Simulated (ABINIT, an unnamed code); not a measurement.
# Quasiparticle gap of Ca3BiN (Pm-3m) in ABINIT, part 2 of 3

Wanted: ground state, empty states, screening and self-energy for Ca3BiN (Pm-3m).

ABINIT 10.8.3; LDA and many-body steps on it, plane waves. Known limits of the many-body steps: not at the basis limit; exchange with frozen shells missing; screening runs away on this mesh; no spin-orbit coupling; coarse k mesh.

So far. Step 2 (Ground state): The gap is direct, at Γ.

## (3) Bands along the symmetry lines

Level of this step: DFT, LDA, plane waves, norm-conserving pseudopotentials (ABINIT).

Levels along a band path, at the cheap level, show where the edges lie and whether the meshes to come will hold them.

Input file run.abi:

```
acell 3*1.0 Angstrom
rprim 
  4.888400000000 0.000000000000 0.000000000000
  0.000000000000 4.888400000000 0.000000000000
  0.000000000000 0.000000000000 4.888400000000
ntypat 3
znucl 20 83 7
natom 5
typat 1 1 1 2 3
xred 
  0.000000000000 0.500000000000 0.500000000000
  0.500000000000 0.000000000000 0.500000000000
  0.500000000000 0.500000000000 0.000000000000
  0.000000000000 0.000000000000 0.000000000000
  0.500000000000 0.500000000000 0.500000000000
pp_dirpath "pseudos"
pseudos "Ca.upf, Bi.upf, N.upf"
ecut 36
iscf -2
irdden 1
kptopt 0
nkpt 50
kpt 
  0.00000000 0.00000000 0.00000000
  0.00000000 0.06250000 0.00000000
  0.00000000 0.12500000 0.00000000
  0.00000000 0.18750000 0.00000000
  0.00000000 0.25000000 0.00000000
  0.00000000 0.31250000 0.00000000
  0.00000000 0.37500000 0.00000000
  0.00000000 0.43750000 0.00000000
  0.00000000 0.50000000 0.00000000
  0.06250000 0.50000000 0.00000000
  0.12500000 0.50000000 0.00000000
  0.18750000 0.50000000 0.00000000
  0.25000000 0.50000000 0.00000000
  0.31250000 0.50000000 0.00000000
  0.37500000 0.50000000 0.00000000
  0.43750000 0.50000000 0.00000000
  0.50000000 0.50000000 0.00000000
  0.43750000 0.43750000 0.00000000
  0.37500000 0.37500000 0.00000000
  0.31250000 0.31250000 0.00000000
  0.25000000 0.25000000 0.00000000
  0.18750000 0.18750000 0.00000000
  0.12500000 0.12500000 0.00000000
  0.06250000 0.06250000 0.00000000
  0.00000000 0.00000000 0.00000000
  0.06250000 0.06250000 0.06250000
  0.12500000 0.12500000 0.12500000
  0.18750000 0.18750000 0.18750000
  0.25000000 0.25000000 0.25000000
  0.31250000 0.31250000 0.31250000
  0.37500000 0.37500000 0.37500000
  0.43750000 0.43750000 0.43750000
  0.50000000 0.50000000 0.50000000
  0.43750000 0.50000000 0.43750000
  0.37500000 0.50000000 0.37500000
  0.31250000 0.50000000 0.31250000
  0.25000000 0.50000000 0.25000000
  0.18750000 0.50000000 0.18750000
  0.12500000 0.50000000 0.12500000
  0.06250000 0.50000000 0.06250000
  0.00000000 0.50000000 0.00000000
  0.50000000 0.50000000 0.50000000
  0.50000000 0.50000000 0.43750000
  0.50000000 0.50000000 0.37500000
  0.50000000 0.50000000 0.31250000
  0.50000000 0.50000000 0.25000000
  0.50000000 0.50000000 0.18750000
  0.50000000 0.50000000 0.12500000
  0.50000000 0.50000000 0.06250000
  0.50000000 0.50000000 0.00000000
istwfk *1
nband 32
nbdbuf 2
tolwfr 1e-08
nstep 40
prtwf 0
prtvol 0
indata_prefix "in"
outdata_prefix "out"
tmpdata_prefix "tmp"
```

On the command line:

```sh
$ OMP_NUM_THREADS=1 mpirun -n 4 abinit run.abi > log
```

Numbers of over 12 decimals in the logs are rounded to 6 here.

The program printed:

```text
.Version 10.8.3 of ABINIT. v10.8.2 released Aug 2026.

 Symmetries : space group Pm -3 m (#221); Bravais cP (primitive cubic)
[... echo of the input left out ...]
== DATASET  1 ==================================================================
-   mpi_nproc: 4, omp_nthreads: 1 (-1 if OMP is not activated)

--- !DatasetInfo
iteration_state: {dtset: 1, }
dimensions: {natom: 5, nkpt: 50, mband: 32, nsppol: 1, nspinor: 1, nspden: 1, mpw: 8217, }
cutoff_energies: {ecut:  36.0, pawecutdg:  -1.0, }
electrons: {nelect:   5.00000000E+01, charge:   0.00000000E+00, occopt:   1.00000000E+00, tsmear:   1.00000000E-02, }

 Real(R)+Recip(G) space primitive vectors, cartesian coordinates (Bohr,Bohr^-1):
 R(1)=  9.2377372  0.0000000  0.0000000  G(1)=  0.1082516  0.0000000  0.0000000
 R(2)=  0.0000000  9.2377372  0.0000000  G(2)=  0.0000000  0.1082516  0.0000000
 R(3)=  0.0000000  0.0000000  9.2377372  G(3)=  0.0000000  0.0000000  0.1082516
 Unit cell volume ucvol=  7.8830959E+02 bohr^3
 Angles (23,13,12)=  9.00000000E+01  9.00000000E+01  9.00000000E+01 degrees

 getcut: wavevector=  0.0000  0.0000  0.0000  ngfft=  50  50  50
         ecut(hartree)=     36.000   => boxcut(ratio)=   2.00396

--- Pseudopotential description ------------------------------------------------
- Ca Generated using ONCVPSP code by D. R. Hamann
- 20.00000  10.00000  180309                  znucl, zion, pspdat
12 -1012 2 -1 1724                            pspcod,pspxc,lmax,lloc,mmax
     nproj     2     2     2
  pspatm : epsatm=   12.51424511
         --- l  ekb(1:nproj) -->
             0   10.026170    0.975458
             1    2.942990    0.445396
             2   -3.490458   -1.115963
 pspatm: atomic psp has been read  and splines computed

- Bi Generated using ONCVPSP code by D. R. Hamann
- 83.00000  15.00000  180309                  znucl, zion, pspdat
12 -1012 2 -1 1454                            pspcod,pspxc,lmax,lloc,mmax
     nproj     2     2     2
  pspatm : epsatm=   42.70767148
         --- l  ekb(1:nproj) -->
[...]
pspatm: atomic psp has been read  and splines computed

- N Generated using ONCVPSP code by D. R. Hamann
-  7.00000   5.00000  180309                  znucl, zion, pspdat
12 -1012 1 -1 1058                            pspcod,pspxc,lmax,lloc,mmax
     nproj     2     2     0
  pspatm : epsatm=    5.30777321
         --- l  ekb(1:nproj) -->
[...]
pspatm: atomic psp has been read  and splines computed

--------------------------------------------------------------------------------

================================================================================
 prteigrs : about to open file out_EIG
 Non-SCF case, kpt    1 (  0.00000  0.00000  0.00000), residuals and eigenvalues=
  3.66E-09  4.63E-09  9.38E-09  3.97E-09  5.39E-09  8.33E-09  1.85E-09  3.27E-09
  3.82E-09  7.20E-09  7.22E-09  4.31E-09  5.00E-09  6.10E-09  4.71E-09  5.25E-09
[...]
Non-SCF case, kpt   49 (  0.50000  0.50000  0.06250), residuals and eigenvalues=
[...]
3.3308E-01  3.6299E-01
 Non-SCF case, kpt   50 (  0.50000  0.50000  0.00000), residuals and eigenvalues=
[...]
-1.5322E-01  9.7149E-02  9.7149E-02  1.6285E-01  1.6285E-01  1.6597E-01
  1.6973E-01  2.9600E-01  3.1707E-01  3.1707E-01  3.2453E-01  3.2453E-01
  3.3202E-01  3.6307E-01

--- !ResultsGS
iteration_state: {dtset: 1, }
comment   : Summary of ground state results
lattice_vectors:
- [  9.2377372,   0.0000000,   0.0000000, ]
- [  0.0000000,   9.2377372,   0.0000000, ]
- [  0.0000000,   0.0000000,   9.2377372, ]
lattice_lengths: [   9.23774,    9.23774,    9.23774, ]
lattice_angles: [ 90.000,  90.000,  90.000, ] # degrees, (23, 13, 12)
lattice_volume:   7.8830959E+02
convergence: {deltae:  0.000E+00, res2:  0.000E+00, residm:  9.997E-09, diffor:  0.000E+00, }
etotal    :  -2.08522719E+02
entropy   :   0.00000000E+00
fermie    :   2.21229740E-01
cartesian_stress_tensor: null
pressure_GPa: null
xred      :
- [  0.0000E+00,   5.0000E-01,   5.0000E-01, Ca]
- [  5.0000E-01,   0.0000E+00,   5.0000E-01, Ca]
- [  5.0000E-01,   5.0000E-01,   0.0000E+00, Ca]
- [  0.0000E+00,   0.0000E+00,   0.0000E+00, Bi]
- [  5.0000E-01,   5.0000E-01,   5.0000E-01,  N]
cartesian_forces: null
force_length_stats: {min: null, max: null, mean: null, }

 Integrated electronic density in atomic spheres:
 ------------------------------------------------
 Atom  Sphere_radius  Integrated_density
[...]
================================================================================

 ----iterations are completed or convergence reached----

 Mean square residual over all n,k,spin=   65.206E-10; max=  99.966E-10
 reduced coordinates (array xred) for    5 atoms
[...]
0.000000000000      0.000000000000      0.000000000000
       0.500000000000      0.500000000000      0.500000000000

 cartesian coordinates (angstrom) at end:
    1      0.000000     2.444200     2.444200
    2      2.444200     0.000000     2.444200
    3      2.444200     2.444200     0.000000
    4      0.000000     0.000000     0.000000
    5      2.444200     2.444200     2.444200
 length scales=  1.889726125908  1.889726125908  1.889726125908 bohr
              =  1.000000000000  1.000000000000  1.000000000000 angstroms
 prteigrs : about to open file out_EIG
 Eigenvalues (hartree) for nkpt=  50  k points:
 kpt#   1, nband= 32, wtk=  1.00000, kpt=  0.0000  0.0000  0.0000 (reduced coord)
[...]
kpt#   2, nband= 32, wtk=  1.00000, kpt=  0.0000  0.0625  0.0000 (reduced coord)
[...]
kpt#   3, nband= 32, wtk=  1.00000, kpt=  0.0000  0.1250  0.0000 (reduced coord)
[...]
kpt#  49, nband= 32, wtk=  1.00000, kpt=  0.5000  0.5000  0.0625 (reduced coord)
[...]
kpt#  50, nband= 32, wtk=  1.00000, kpt=  0.5000  0.5000  0.0000 (reduced coord)
[...]
-0.55356   -0.19988   -0.15322    0.09715    0.09715    0.16285    0.16285    0.16597
   0.16973    0.29600    0.31707    0.31707    0.32453    0.32453    0.33202    0.36307

== END DATASET(S) ==============================================================
================================================================================

 -outvars: echo values of variables after computation  --------
            nband          32
             nkpt          50
          spgroup         221
 [... the other variables as echoed above ...]

 Calculation completed.
```

This step gave:

| Property | Result |
| --- | --- |
| gap | 0.3369 eV |
| k of the valence top | 0, 0, 0 |
| k of the conduction bottom | 0, 0, 0 |
| least direct gap | 0.3369 eV |

The gap is 0.337 eV, as in the run before at this level.

Electronic bands along the path, in eV, zero at the top of the highest filled band:

| point | band 22 | band 23 | band 24 | band 25 | band 26 | band 27 | band 28 | band 29 |
| --- | --- | --- | --- | --- | --- | --- | --- | --- |
| Γ | -1.51 | 0.00 | 0.00 | 0.00 | 0.34 | 0.34 | 0.87 | 1.43 |
| X | -1.27 | -1.27 | -1.27 | -1.27 | 1.40 | 1.92 | 1.93 | 2.75 |
| M | -1.59 | -1.59 | -1.50 | -1.40 | 2.03 | 2.61 | 2.61 | 2.81 |
| Γ | -1.51 | 0.00 | 0.00 | 0.00 | 0.34 | 0.34 | 0.87 | 1.43 |
| R | -2.78 | -2.04 | -2.04 | -2.04 | 1.93 | 1.93 | 1.93 | 3.16 |
| X | -1.27 | -1.27 | -1.27 | -1.27 | 1.40 | 1.92 | 1.93 | 2.75 |
| jump to R | -2.78 | -2.04 | -2.04 | -2.04 | 1.93 | 1.93 | 1.93 | 3.16 |
| M | -1.59 | -1.59 | -1.50 | -1.40 | 2.03 | 2.61 | 2.61 | 2.81 |

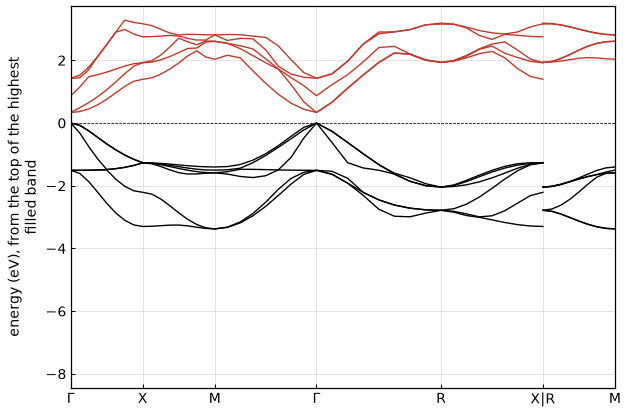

Electronic bands along the path; lines of filled and empty bands in two colours.

## (4) Empty states on the mesh, 2×2×2 mesh, 90 bands

The sums over transitions need many empty states on a uniform mesh; this step solves for them.

Input file run.abi:

```
acell 3*1.0 Angstrom
rprim 
  4.888400000000 0.000000000000 0.000000000000
  0.000000000000 4.888400000000 0.000000000000
  0.000000000000 0.000000000000 4.888400000000
ntypat 3
znucl 20 83 7
natom 5
typat 1 1 1 2 3
xred 
  0.000000000000 0.500000000000 0.500000000000
  0.500000000000 0.000000000000 0.500000000000
  0.500000000000 0.500000000000 0.000000000000
  0.000000000000 0.000000000000 0.000000000000
  0.500000000000 0.500000000000 0.500000000000
pp_dirpath "pseudos"
pseudos "Ca.upf, Bi.upf, N.upf"
ecut 36
ngkpt 2 2 2
nshiftk 1
shiftk 0 0 0
kptopt 1
chksymbreak 0
iscf -2
irdden 1
istwfk *1
nband 90
nbdbuf 8
tolwfr 1e-09
nstep 60
prtvol 0
indata_prefix "in"
outdata_prefix "out"
tmpdata_prefix "tmp"
```

The program printed:

```text
.Version 10.8.3 of ABINIT. v10.8.2 released Aug 2026.

 Symmetries : space group Pm -3 m (#221); Bravais cP (primitive cubic)
[... echo of the input left out ...]
== DATASET  1 ==================================================================
-   mpi_nproc: 4, omp_nthreads: 1 (-1 if OMP is not activated)

--- !DatasetInfo
iteration_state: {dtset: 1, }
dimensions: {natom: 5, nkpt: 4, mband: 90, nsppol: 1, nspinor: 1, nspden: 1, mpw: 8217, }
cutoff_energies: {ecut:  36.0, pawecutdg:  -1.0, }
electrons: {nelect:   5.00000000E+01, charge:   0.00000000E+00, occopt:   1.00000000E+00, tsmear:   1.00000000E-02, }

 Real(R)+Recip(G) space primitive vectors, cartesian coordinates (Bohr,Bohr^-1):
 R(1)=  9.2377372  0.0000000  0.0000000  G(1)=  0.1082516  0.0000000  0.0000000
 R(2)=  0.0000000  9.2377372  0.0000000  G(2)=  0.0000000  0.1082516  0.0000000
 R(3)=  0.0000000  0.0000000  9.2377372  G(3)=  0.0000000  0.0000000  0.1082516
 Unit cell volume ucvol=  7.8830959E+02 bohr^3
 Angles (23,13,12)=  9.00000000E+01  9.00000000E+01  9.00000000E+01 degrees

 getcut: wavevector=  0.0000  0.0000  0.0000  ngfft=  50  50  50
         ecut(hartree)=     36.000   => boxcut(ratio)=   2.00396

--- Pseudopotential description ------------------------------------------------
- Ca Generated using ONCVPSP code by D. R. Hamann
- 20.00000  10.00000  180309                  znucl, zion, pspdat
12 -1012 2 -1 1724                            pspcod,pspxc,lmax,lloc,mmax
     nproj     2     2     2
  pspatm : epsatm=   12.51424511
         --- l  ekb(1:nproj) -->
             0   10.026170    0.975458
             1    2.942990    0.445396
             2   -3.490458   -1.115963
 pspatm: atomic psp has been read  and splines computed

- Bi Generated using ONCVPSP code by D. R. Hamann
- 83.00000  15.00000  180309                  znucl, zion, pspdat
12 -1012 2 -1 1454                            pspcod,pspxc,lmax,lloc,mmax
     nproj     2     2     2
  pspatm : epsatm=   42.70767148
         --- l  ekb(1:nproj) -->
[...]
pspatm: atomic psp has been read  and splines computed

- N Generated using ONCVPSP code by D. R. Hamann
-  7.00000   5.00000  180309                  znucl, zion, pspdat
12 -1012 1 -1 1058                            pspcod,pspxc,lmax,lloc,mmax
     nproj     2     2     0
  pspatm : epsatm=    5.30777321
         --- l  ekb(1:nproj) -->
[...]
pspatm: atomic psp has been read  and splines computed

--------------------------------------------------------------------------------

================================================================================
 prteigrs : about to open file out_EIG
 Non-SCF case, kpt    1 (  0.00000  0.00000  0.00000), residuals and eigenvalues=
  7.50E-10  4.73E-10  7.64E-10  3.64E-10  5.04E-10  7.58E-10  2.77E-10  3.85E-10
  1.94E-10  4.51E-10  8.58E-10  1.94E-10  4.16E-10  8.29E-10  4.12E-10  4.34E-10
  9.77E-10  4.45E-10  4.07E-10  1.94E-10  1.83E-10  3.12E-10  1.92E-10  2.99E-10
[...]
1.67E-04  4.53E-08
 -1.2547E+00 -1.2519E+00 -1.2519E+00 -5.8277E-01 -5.8277E-01 -5.8277E-01
 -5.8261E-01 -5.8261E-01 -5.7298E-01 -5.7298E-01 -5.7298E-01 -5.6742E-01
 -5.6742E-01 -5.6742E-01 -5.5682E-01 -5.5682E-01 -5.5682E-01 -2.2472E-01
[...]
1.1855E+00  1.1855E+00  1.1895E+00  1.1939E+00  1.1939E+00  1.1939E+00
  1.2407E+00  1.2407E+00  1.2407E+00  1.2664E+00  1.2685E+00  1.2797E+00
 prteigrs : prtvol=0 or 1, do not print more k-points.

--- !ResultsGS
iteration_state: {dtset: 1, }
comment   : Summary of ground state results
lattice_vectors:
- [  9.2377372,   0.0000000,   0.0000000, ]
- [  0.0000000,   9.2377372,   0.0000000, ]
- [  0.0000000,   0.0000000,   9.2377372, ]
lattice_lengths: [   9.23774,    9.23774,    9.23774, ]
lattice_angles: [ 90.000,  90.000,  90.000, ] # degrees, (23, 13, 12)
lattice_volume:   7.8830959E+02
convergence: {deltae:  0.000E+00, res2:  0.000E+00, residm:  9.967E-10, diffor:  0.000E+00, }
etotal    :  -2.08522719E+02
entropy   :   0.00000000E+00
fermie    :   2.21229740E-01
cartesian_stress_tensor: null
pressure_GPa: null
xred      :
- [  0.0000E+00,   5.0000E-01,   5.0000E-01, Ca]
- [  5.0000E-01,   0.0000E+00,   5.0000E-01, Ca]
- [  5.0000E-01,   5.0000E-01,   0.0000E+00, Ca]
- [  0.0000E+00,   0.0000E+00,   0.0000E+00, Bi]
- [  5.0000E-01,   5.0000E-01,   5.0000E-01,  N]
cartesian_forces: null
force_length_stats: {min: null, max: null, mean: null, }

 Integrated electronic density in atomic spheres:
 ------------------------------------------------
 Atom  Sphere_radius  Integrated_density
[...]
================================================================================

 ----iterations are completed or convergence reached----

 Mean square residual over all n,k,spin=   49.683E-11; max=  99.672E-11
 reduced coordinates (array xred) for    5 atoms
[...]
0.000000000000      0.000000000000      0.000000000000
       0.500000000000      0.500000000000      0.500000000000

 cartesian coordinates (angstrom) at end:
    1      0.000000     2.444200     2.444200
    2      2.444200     0.000000     2.444200
    3      2.444200     2.444200     0.000000
    4      0.000000     0.000000     0.000000
    5      2.444200     2.444200     2.444200
 length scales=  1.889726125908  1.889726125908  1.889726125908 bohr
              =  1.000000000000  1.000000000000  1.000000000000 angstroms
 prteigrs : about to open file out_EIG
 Eigenvalues (hartree) for nkpt=   4  k points:
 kpt#   1, nband= 90, wtk=  0.12500, kpt=  0.0000  0.0000  0.0000 (reduced coord)
[...]
1.10431    1.10431    1.14736    1.14736    1.14736    1.18550    1.18550    1.18550
   1.18950    1.19385    1.19385    1.19385    1.24065    1.24065    1.24066    1.26645
   1.26847    1.27968
 prteigrs : prtvol=0 or 1, do not print more k-points.

== END DATASET(S) ==============================================================
================================================================================

 -outvars: echo values of variables after computation  --------
            nband          90
             nkpt           4
          spgroup         221
 [... the other variables as echoed above ...]

 Calculation completed.
```

This step gave:

```
gap                                                           : 0.3369 eV
k of the valence top                                          : 0, 0, 0
k of the conduction bottom                                    : 0, 0, 0
least direct gap                                              : 0.3369 eV
k points computed                                             : 4
lowest point of the top converged band, above the valence top : 26.00 eV
```

On this mesh the gap is 0.337 eV.

## (5) Screening, 2×2×2 mesh, 82 bands, screening to 98 eV

The RPA dielectric matrix is built and inverted for each q.

This step: RPA screening on LDA, plane waves, norm-conserving pseudopotentials.

run.abi: that of step 4 with these lines changed.

```diff
@@ -23,10 +23,11 @@
 chksymbreak 0
-iscf -2
-irdden 1
 istwfk *1
-nband 90
-nbdbuf 8
-tolwfr 1e-09
-nstep 60
-prtvol 0
+occopt 1
+irdwfk 1
+optdriver 3
+nband 82
+ecuteps 3.6
+inclvkb 2
+awtr 1
+symchi 1
 indata_prefix "in"
```

The program printed:

```text
.Version 10.8.3 of ABINIT. v10.8.2 released Aug 2026.

 Symmetries : space group Pm -3 m (#221); Bravais cP (primitive cubic)
[... echo of the input left out ...]
== DATASET  1 ==================================================================
-   mpi_nproc: 4, omp_nthreads: 1 (-1 if OMP is not activated)

--- !DatasetInfo
iteration_state: {dtset: 1, }
dimensions: {natom: 5, nkpt: 4, mband: 82, nsppol: 1, nspinor: 1, nspden: 1, mpw: 8217, }
cutoff_energies: {ecut:  36.0, pawecutdg:  -1.0, }
electrons: {nelect:   5.00000000E+01, charge:   0.00000000E+00, occopt:   1.00000000E+00, tsmear:   1.00000000E-02, }

 SCREENING: Calculation of the susceptibility and dielectric matrices

 Based on a program developped by R.W. Godby, V. Olevano, G. Onida, and L. Reining.
 Incorporated in ABINIT by V. Olevano, G.-M. Rignanese, and M. Torrent.
.Using double precision arithmetic ; gwpc =  8

[... cell and pseudopotentials left out ...]
--------------------------------------------------------------------------------

 ==== K-mesh for the wavefunctions ====
 Number of points in the irreducible wedge :     4
[... list of points left out ...]
 Together with 48 symmetry operations and time-reversal symmetry
 yields     8 points in the full Brillouin Zone.

 ==== Q-mesh for the screening function ====
 Number of points in the irreducible wedge :     4
[... list of points left out ...]
 Together with 48 symmetry operations and time-reversal symmetry
 yields     8 points in the full Brillouin Zone.

 setmesh: FFT mesh size selected  =    36x   36x   36
          total number of points  =        46656

 vcoul_init : cutoff-mode = AUXILIARY_FUNCTION
 q-points for optical limit:   1
     1)      0.000010    0.000020    0.000030

- screening: taking advantage of time-reversal symmetry
- Maximum band index for partially occupied states nbvw = 25
- Remaining bands to be divided among processors   nbcw = 57
- Number of bands treated by each node ~14

 Number of electrons calculated from density =   50.0000; Expected =   50.0000
 average of density, n =  0.063427
 r_s =    1.5555
 omega_plasma =   24.2936 [eV]

 calculating chi0 at frequencies [eV] :
  1    0.000000E+00    0.000000E+00
  2    0.000000E+00    2.429362E+01

--------------------------------------------------------------------------------
  q-point number  1        q = ( 0.000000, 0.000000, 0.000000) [r.l.u.]
--------------------------------------------------------------------------------
[... chi0 elements left out ...]
 For q-point:  0.000010 0.000020 0.000030
  dielectric constant = 309.5187
  dielectric constant without local fields = 366.8600

  Average fulfillment of the sum rule on Im[epsilon] for q-point    1 :     46.24  [%]
[... wings left out ...]
  q-point number  2        q = ( 0.500000, 0.000000, 0.000000) [r.l.u.]
--------------------------------------------------------------------------------
[... chi0 elements left out ...]
  Average fulfillment of the sum rule on Im[epsilon] for q-point    2 :     55.45  [%]

 [... 2 further q-points ...]
```

Numbers from this step:

```yaml
eps_infinity_with_local_fields_on_this_mesh_along_the_program_s_q_direction: 309.5
the_same_without_local_fields: 366.9
plasma_frequency: 24.29 eV
plane_waves_in_the_screening_matrix: 251
```

Local fields lower ε∞ by 16 %. The value itself is an artefact of the mesh, where one narrow direct gap carries too much weight.

(Continued in part 3 of 3.)

[Paths, hosts, dates, memory and timing lines, banners, echoed tables and standing remarks are left out of the program output.]

[Logs are printed without paths, hosts, clocks, repeated set-up lines and the standing remarks that a program may print on its own settings, such as how far it seeks lower states.]

[Runs of the session that timed out or met a known fault of the program may be left out.]

[Hosts, paths, dates, database ids (printed as entryN), source tags and the programs' standing remarks are cut or masked in the printed files.]

[G0W0 gaps are taken among the corrected bands and points alone; a level outside them can change the order at an edge.]

[Where the unnamed code stands beside ABINIT at settings called matched, ABINIT's density can come from a denser mesh and the files from another edition; pairs whose starting gaps differed by over 0.03 eV were left out, so agreement reads better than it is.]
